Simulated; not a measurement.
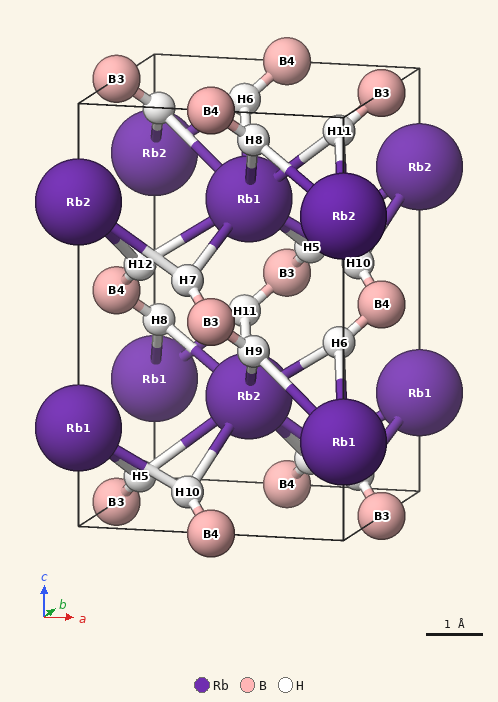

Fig. 1: The structure (ball-and-stick view of the cell 2 times as large as that of the calculation, set on its symmetry axes, seen slightly off an axis; atoms are numbered from 1 in the order of the input).

# Field-gradient calculation of RbBH4

- system: RbBH4 (12 atoms in the cell)
- method: DFT, PBE, plane-wave PAW, default files, scalar-relativistic, frozen cores, no spin polarisation

The structure derives from an entry of the Crystallography Open Database. Figures and captions count atoms from 1; the log counts them from 0 in places.

## Input
```yaml
crystal:
  lattice:
    - [-2.50285, 2.50285, 3.90805]
    - [2.50285, -2.50285, 3.90805]
    - [2.50285, 2.50285, -3.90805]
  atoms:
    - { symbol: Rb, position: [0.2329, 0.2329, 0.0] }
    - { symbol: Rb, position: [0.7671, 0.7671, 0.0] }
    - { symbol: B, position: [0.5, 0.0, 0.5] }
    - { symbol: B, position: [0.0, 0.5, 0.5] }
    - { symbol: H, position: [0.4551, 0.2043, 0.5] }
    - { symbol: H, position: [0.7957, 0.2957, 0.2508] }
    - { symbol: H, position: [0.7043, 0.9551, 0.5] }
    - { symbol: H, position: [0.0449, 0.5449, 0.7492] }
    - { symbol: H, position: [0.5449, 0.0449, 0.7492] }
    - { symbol: H, position: [0.2043, 0.4551, 0.5] }
    - { symbol: H, position: [0.2957, 0.7957, 0.2508] }
    - { symbol: H, position: [0.9551, 0.7043, 0.5] }
kpoints:
  mp_grid: { grid: [8, 8, 8] }
scf:
  occupations: { method: fermi_dirac, width: 0.02 }
hamiltonian:
  xc: pbe
  pseudopotentials: { kind: paw, frozen_core: stored }
output:
  forces: true
  stress: true
  populations: true
  efg:
    quadrupole_moments_barn: { Rb: 0.1335, B: 0.04059, H: 0.00285783 }
  write_density: true
  write_potential: true
  elf: true
  volumetric_format: npy
```

Run on 1 thread of Intel Xeon (Sapphire Rapids), 64 GiB of memory available, shared host.

Launch command:
```bash
dft run input.yaml --threads 1 --pin off --max-ram 3072MiB --backend cpu --events-out ev --progress --plain --runs-dir out
```

## Output
```
Rb: output.efg is read without spin–orbit coupling, which moves field gradients at and beside such atoms by some per cent and up to a factor of two; PAW files take it under magnetization.noncollinear and magnetization.spin_orbit
Engine: dft, x86_64-unknown-linux-gnu
Pseudopotentials: kind: paw
Pseudopotential: Rb, paw, valence charge 9, recommended cutoff 420 eV (normal), Rb.paw
Pseudopotential: B, paw, valence charge 3, recommended cutoff 420 eV (normal), B.paw
Pseudopotential: H, paw, valence charge 1, recommended cutoff 420 eV (normal), H.paw
Functional definition: PBE
  parameter kappa = 0.804
  parameter beta = 0.06672455060314922
  exchange = pbe_x(kappa = kappa, mu = beta*pi^2/3)
  correlation = pbe_c(beta = beta)
Crystal: 12 atoms, lattice volume = 97.924 Å³
Basis set: ecut = 420 eV, 1921 PW (Γ), exchange–correlation on 72×72×72 points (8 copies of the dense FFT grid, shifted against one another)
Bands: 28, of which v1, the nominal top of the filled ones, is band 16 counted from 1 (15 counted from 0)
Symmetry: 8 space group operations
Space group: I-42m (ITA 121), of the structure as read, at distance tolerance 4.6e-5 Å
k-points: 59 of 512 (time reversal used)
Non-local potential: Rb, projectors of the file, l = 0: 3, l = 1: 2, l = 2: 2
Non-local potential: B, projectors of the file, l = 0: 2, l = 1: 2, l = 2: 1
Non-local potential: H, projectors of the file, l = 0: 2, l = 1: 1
PAW form: soft (Blöchl's): semilocal exchange-correlation on the pseudo side does not see the compensation charge
PAW one-centre angular grid: Rb, 110 points (default); XC on 64 Gauss nodes
PAW one-centre angular grid: B, 110 points (default); XC on 64 Gauss nodes
PAW one-centre angular grid: H, 110 points (default); XC on 64 Gauss nodes
Initial density: superposition of atomic densities (neutral atoms: chi_scale 0, normalization atom), corrected by the library's trained network
Initial wavefunctions: pseudopotential atomic-orbital guess
Functional: x = pbe(κ = 0.804, μ = 0.2195149727645171), c = pbe(β = 0.06672455060314922)
SCF iter   1: F=—  HF=-6973.004184 eV  |F-HF|=—  |Δ(HF+E_count)|=         —  Δρ=9.14e-4  dr2=6.45e-4  ethr=1.77e-3  ⟨swp⟩=7.6  Hψ=9901  notcnv=0  defer=15
preconditioner: auto → none  [insulator: Δε(μ)=5.512 eV  Ē_g=14.949 eV  σ=0.020 eV  W_gap=1.00  n_scr=14 (ndim 8)  ℏωp=19.9 eV  f_vac=0.002  D(μ)=0.00/eV (n_scr^D=0)  ε∞_Penn≈2.8]
SCF iter   2: F=—  HF=-6973.007541 eV  |F-HF|=—  |Δ(HF+E_count)|=   3.36e-3  Δρ=4.52e-4  dr2=1.52e-4  ethr=2.02e-6  ⟨swp⟩=3.0  Hψ=4003  notcnv=0  defer=274
SCF iter   3: F=—  HF=-6973.008037 eV  |F-HF|=—  |Δ(HF+E_count)|=   4.95e-4  Δρ=2.43e-4  dr2=2.79e-5  ethr=4.77e-7  ⟨swp⟩=2.0  Hψ=1784  notcnv=0  defer=274
SCF iter   4: F=—  HF=-6973.008303 eV  |F-HF|=—  |Δ(HF+E_count)|=   2.66e-4  Δρ=3.57e-5  dr2=1.88e-6  ethr=8.72e-8  ⟨swp⟩=2.0  Hψ=2207  notcnv=0  defer=274
SCF iter   5: F=—  HF=-6973.008302 eV  |F-HF|=—  |Δ(HF+E_count)|=   3.63e-7  Δρ=1.57e-5  dr2=4.40e-7  ethr=5.88e-9  ⟨swp⟩=2.3  Hψ=2264  notcnv=0  defer=274
SCF iter   6: F=-6973.008302 eV  HF=-6973.008302 eV  |F-HF|=7.71e-8  |Δ(HF+E_count)|=   1.27e-7  Δρ=7.16e-6  dr2=9.68e-8  ethr=3.13e-10  ⟨swp⟩=12.5  Hψ=11893  notcnv=0
SCF 1 converged in 6 iterations: F = -6973.008302 eV  dr2 = 9.68e-8
  greatest PAW one-centre occupation: 0.974 electrons in one spin orbital (limit 2), on the Rb atom at site 1 (counted from 0), in its partial waves of l = 0
```

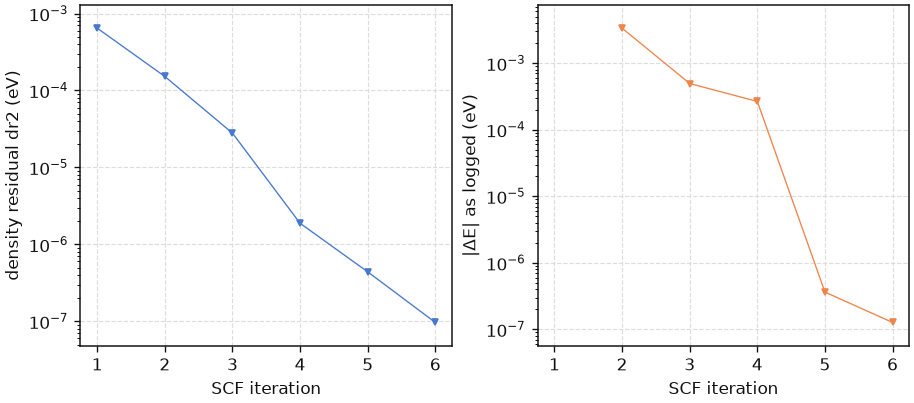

Fig. 2: Convergence of the self-consistent field: density residual dr2 and size of the energy change against the SCF iteration. The residual falls at every step.

```
SCF converged after 6 iterations
Free energy (F): -6973.008302 eV
Harris-Foulkes:  -6973.008302 eV  (|F-HF|=7.71e-8)
Internal energy: -6973.008302 eV  (E = F + TS)
E sigma→0 (E₀):  -6973.008302 eV
Fermi energy:    6.434609 eV
--- Per-component energies (eV) ---
  E_band       = -126.946964
  E_kinetic    = 637.620597
  E_local      = -1099.916280  (includes V_loc(G=0)·N_el)
  E_nonlocal   = 389.032836
  E_hartree    = 248.643308
  E_xc         = -413.156669
  E_vxc        = -463.520520  (∫ρ·V_xc dr)
  E_paw        = -5400.135215  (= ΣΔE_a)
  E_vpaw       = -87.436546  (= ΣTr[D̂ρ^β])
  E_aug_tail   = -0.012502  (compensation charges beyond the density's cutoff)
  E_ewald      = -1335.084376
  E_smearing   = -0.000000  (= −TS)
  E_closure    = 0.000000  (closes the sum)
  Σ components = -6973.008302   (vs F -6973.008302, Δ=0.00e0)
--- Forces (eV/Å), atoms counted from 1 ---
  atom   1  Rb     0.00000000     0.00000000     0.68604260
  atom   2  Rb     0.00000000    -0.00000000    -0.68604260
  atom   3  B      0.00000000     0.00000000     0.00000000
  atom   4  B      0.00000000     0.00000000    -0.00000000
  atom   5  H      1.96816823    -1.69257653     1.67570759
  atom   6  H     -1.69257653    -1.96816823    -1.67570759
  atom   7  H     -1.96816823     1.69257653     1.67570759
  atom   8  H      1.69257653     1.96816823    -1.67570759
  atom   9  H      1.96816823     1.69257653    -1.67570759
  atom  10  H     -1.69257653     1.96816823     1.67570759
  atom  11  H     -1.96816823    -1.69257653    -1.67570759
  atom  12  H      1.69257653    -1.96816823     1.67570759
  max |Σ_I F_I| component: 8.88e-16 eV/Å
--- Stress (GPa, compression-positive) ---
       38.314838      -0.000000       0.000000
       -0.000000      38.314838      -0.000000
        0.000000      -0.000000      28.763447
  P = ⅓ Tr σ = 35.1310 GPa (351.310 kbar)
--- PAW observables at the nuclei: V_zz in 10²¹ V/m², potentials from the cell's mean, atoms counted from 1 ---
  atom   1  Rb V_zz =    +1.505694   η = 0.7119   by run symmetry: allowed   C_q = +4.8604 MHz
            electrostatic potential = -5305.927552 V   contact ρ = none
  atom   2  Rb V_zz =    +1.505694   η = 0.7119   by run symmetry: allowed   C_q = +4.8604 MHz
            electrostatic potential = -5305.927552 V   contact ρ = none
  atom   3  B  V_zz =    +0.135211   η = 0.2859   by run symmetry: allowed   C_q = +0.1327 MHz
            electrostatic potential = -327.296605 V   contact ρ = none
  atom   4  B  V_zz =    +0.135211   η = 0.2859   by run symmetry: allowed   C_q = +0.1327 MHz
            electrostatic potential = -327.296605 V   contact ρ = none
  atom   5  H  V_zz =    +3.567405   η = 0.0584   by run symmetry: allowed   C_q = +0.2465 MHz
            electrostatic potential = -43.309165 V   contact ρ = none
  atom   6  H  V_zz =    +3.567405   η = 0.0584   by run symmetry: allowed   C_q = +0.2465 MHz
            electrostatic potential = -43.309165 V   contact ρ = none
  atom   7  H  V_zz =    +3.567405   η = 0.0584   by run symmetry: allowed   C_q = +0.2465 MHz
            electrostatic potential = -43.309165 V   contact ρ = none
  atom   8  H  V_zz =    +3.567405   η = 0.0584   by run symmetry: allowed   C_q = +0.2465 MHz
            electrostatic potential = -43.309165 V   contact ρ = none
  atom   9  H  V_zz =    +3.567405   η = 0.0584   by run symmetry: allowed   C_q = +0.2465 MHz
            electrostatic potential = -43.309165 V   contact ρ = none
  atom  10  H  V_zz =    +3.567405   η = 0.0584   by run symmetry: allowed   C_q = +0.2465 MHz
            electrostatic potential = -43.309165 V   contact ρ = none
  atom  11  H  V_zz =    +3.567405   η = 0.0584   by run symmetry: allowed   C_q = +0.2465 MHz
            electrostatic potential = -43.309165 V   contact ρ = none
  atom  12  H  V_zz =    +3.567405   η = 0.0584   by run symmetry: allowed   C_q = +0.2465 MHz
            electrostatic potential = -43.309165 V   contact ρ = none
--- Band table (eV; the first three rows and the last of 59) ---
  k-point 0: bands = ["-20.6544", "-20.3701", "-5.3365", "-5.3365", "-4.9294", "-4.7991", "-4.4455", "-4.4455", "-4.2995", "-2.3960", "0.7875", "0.7875", "1.6443", "2.2714", "3.6738", "3.6738", "9.4032", "9.4490", "12.5268", "13.2861", "13.2861", "14.0684", "14.5521", "14.6466", "14.6466", "15.6995", "15.6995", "16.2240"]
  k-point 1: bands = ["-20.6366", "-20.3860", "-5.4025", "-5.2256", "-5.1481", "-4.9131", "-4.7488", "-4.4288", "-3.6753", "-2.5893", "0.9077", "1.1779", "1.8145", "2.1834", "3.3007", "3.6311", "9.5690", "9.9945", "12.5219", "12.7785", "12.9747", "14.1569", "14.2278", "14.3913", "14.8359", "15.6250", "16.0129", "16.1059"]
  k-point 2: bands = ["-20.5929", "-20.4240", "-5.8147", "-5.5532", "-5.1489", "-4.7788", "-4.6252", "-4.3952", "-3.0025", "-2.9350", "1.1803", "1.7647", "1.9532", "2.3329", "2.6614", "3.5234", "9.9895", "11.0662", "11.4300", "12.6603", "13.0262", "13.7761", "13.8042", "14.2865", "14.8704", "15.5629", "15.7171", "16.3643"]
  k-point 58: bands = ["-20.5931", "-20.4176", "-6.4495", "-5.6209", "-5.6209", "-4.3098", "-4.3098", "-4.2888", "-2.9093", "-2.1460", "0.5962", "1.6990", "1.6990", "3.1872", "3.3761", "3.3761", "10.2492", "10.3393", "11.1628", "11.2877", "11.2877", "11.4998", "13.9066", "14.8324", "14.8324", "15.1262", "16.8060", "17.2418"]
--- Löwdin populations: 12 sites ---
  site symbol       q [e]
     0     Rb      8.0361
     1     Rb      8.0361
     2      B      3.8491
     3      B      3.8491
     4      H      1.0105
     5      H      1.0105
     6      H      1.0105
     7      H      1.0105
     8      H      1.0105
     9      H      1.0105
    10      H      1.0105
    11      H      1.0105
  spilling = 0.004552 (of n_electrons = 32.000000)
```

## File rho_z.tsv
```
# z_ang	rho[e/angstrom^3]
# format = dft-planar-average/11
# lattice	-2.502850000	2.502850000	3.908050000
# lattice	2.502850000	-2.502850000	3.908050000
# lattice	2.502850000	2.502850000	-3.908050000
# sites	12
# site	37	0.000000000	0.000000000	1.820369690
# site	37	0.000000000	0.000000000	5.995730310
# site	5	0.000000000	2.502850000	0.000000000
# site	5	2.502850000	0.000000000	0.000000000
# site	1	0.623710220	1.879139780	0.622943170
# site	1	-0.623710220	1.879139780	3.285106830
# site	1	1.879139780	0.623710220	4.530993170
# site	1	3.126560220	0.623710220	-0.622943170
# site	1	0.623710220	3.126560220	-0.622943170
# site	1	1.879139780	0.623710220	0.622943170
# site	1	1.879139780	-0.623710220	3.285106830
# site	1	0.623710220	1.879139780	4.530993170
0.000000	4.283900e-1
0.146464	4.277500e-1
0.292928	4.241592e-1
0.439392	4.142570e-1
0.585856	3.957346e-1
0.732320	3.690725e-1
0.878783	3.384217e-1
1.025247	3.099193e-1
1.171711	2.873237e-1
1.318175	2.702853e-1
1.464639	2.576442e-1
1.611103	2.505372e-1
1.757567	2.512768e-1
1.904031	2.605033e-1
2.050495	2.766282e-1
2.196959	2.976070e-1
2.343422	3.210101e-1
2.489886	3.411206e-1
2.636350	3.493172e-1
2.782814	3.411206e-1
2.929278	3.210101e-1
3.075742	2.976070e-1
3.222206	2.766282e-1
3.368670	2.605033e-1
3.515134	2.512768e-1
3.661598	2.505372e-1
3.808062	2.576442e-1
3.954525	2.702853e-1
4.100989	2.873237e-1
4.247453	3.099193e-1
4.393917	3.384217e-1
4.540381	3.690725e-1
4.686845	3.957346e-1
4.833309	4.142570e-1
4.979773	4.241592e-1
5.126237	4.277500e-1
```

## File v_z.tsv
```
# z_ang	v_es[eV]	v_tot[eV]
# format = dft-planar-average/11
# xc	pbe
# density_cutoff_ev	1680
# datasets	Rb=:simpson_from_first_knot:soft	B=:simpson_from_first_knot:soft	H=:simpson_from_first_knot:soft
# lattice	-2.502850000	2.502850000	3.908050000
# lattice	2.502850000	-2.502850000	3.908050000
# lattice	2.502850000	2.502850000	-3.908050000
# sites	12
# site	37	0.000000000	0.000000000	1.820369690
# site	37	0.000000000	0.000000000	5.995730310
# site	5	0.000000000	2.502850000	0.000000000
# site	5	2.502850000	0.000000000	0.000000000
# site	1	0.623710220	1.879139780	0.622943170
# site	1	-0.623710220	1.879139780	3.285106830
# site	1	1.879139780	0.623710220	4.530993170
# site	1	3.126560220	0.623710220	-0.622943170
# site	1	0.623710220	3.126560220	-0.622943170
# site	1	1.879139780	0.623710220	0.622943170
# site	1	1.879139780	-0.623710220	3.285106830
# site	1	0.623710220	1.879139780	4.530993170
0.000000	-7.401079e0	-1.729374e1
0.146464	-7.024200e0	-1.686782e1
0.292928	-5.941455e0	-1.570918e1
0.439392	-4.302111e0	-1.404302e1
0.585856	-2.316137e0	-1.202842e1
0.732320	-3.097010e-1	-9.937501e0
0.878783	1.377720e0	-8.150091e0
1.025247	2.678113e0	-6.762999e0
1.171711	3.609525e0	-5.730001e0
1.318175	4.303168e0	-4.927106e0
1.464639	4.908025e0	-4.243294e0
1.611103	5.357148e0	-3.743451e0
1.757567	5.497003e0	-3.584798e0
1.904031	5.253928e0	-3.879011e0
2.050495	4.465171e0	-4.770880e0
2.196959	3.196895e0	-6.132672e0
2.343422	1.912938e0	-7.511020e0
2.489886	9.269982e-1	-8.616527e0
2.636350	5.360667e-1	-9.071019e0
2.782814	9.269982e-1	-8.616527e0
2.929278	1.912938e0	-7.511020e0
3.075742	3.196895e0	-6.132672e0
3.222206	4.465171e0	-4.770880e0
3.368670	5.253928e0	-3.879011e0
3.515134	5.497003e0	-3.584798e0
3.661598	5.357148e0	-3.743451e0
3.808062	4.908025e0	-4.243294e0
3.954525	4.303168e0	-4.927106e0
4.100989	3.609525e0	-5.730001e0
4.247453	2.678113e0	-6.762999e0
4.393917	1.377720e0	-8.150091e0
4.540381	-3.097010e-1	-9.937501e0
4.686845	-2.316137e0	-1.202842e1
4.833309	-4.302111e0	-1.404302e1
4.979773	-5.941455e0	-1.570918e1
5.126237	-7.024200e0	-1.686782e1
```

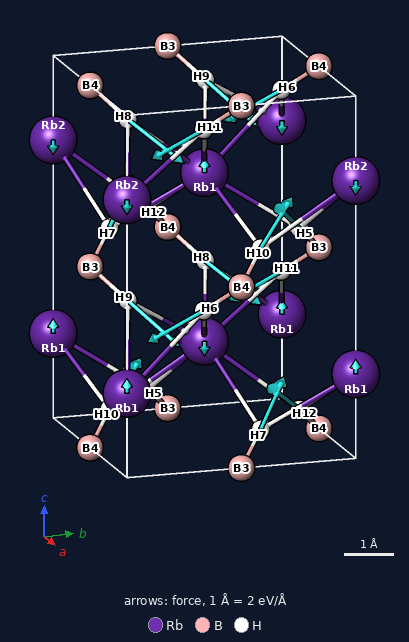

Fig. 3: Forces on the atoms as teal arrows (ball-and-stick view of the cell 2 times as large as that of the calculation, set on its symmetry axes, seen slightly off an axis; atoms are numbered from 1 in the order of the input). The largest act on all 8 H atoms (3.09 eV/Å). The geometry is not a stationary point of this energy.

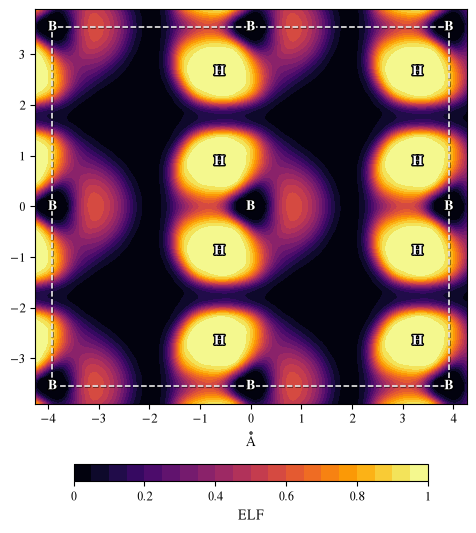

Fig. 4: ELF on the (11̄0) plane of the conventional cell. The section cuts through B and H sites. B–H (1.08 Å): the ELF climbs to about 1 towards the hydrogen, as it does in any bond to H (a covalent bond by its length). The fields are those of the smooth PAW valence density.

## Results in brief

| quantity | value |
| --- | --- |
| outcome | converged |
| space group (tolerance 0.01 Å) | I-42m (121) |
| electrons treated | 32 |
| free energy | −6973.0083 eV |
| Fermi energy | 6.435 eV |
| gap on the k-point mesh | 5.51 eV |
| pressure | 35.13 GPa |
| field gradient V_zz (10²¹ V/m²) | Rb 1.51, Rb 1.51, B 0.14, B 0.14, H 3.57, H 3.57, H 3.57, H 3.57 (the first 8 of 12 sites) |
| largest force (length of the vector), held atoms and coordinates included | 3.090 eV/Å |
| wall time | 12 s |
| peak memory | 0.47 GiB |

## Remarks

The source structure is a doubtful database entry. The program warns: the field gradients leave out spin–orbit coupling. The cell is under a pressure of 35 GPa at this level, so it is not at its equilibrium volume.
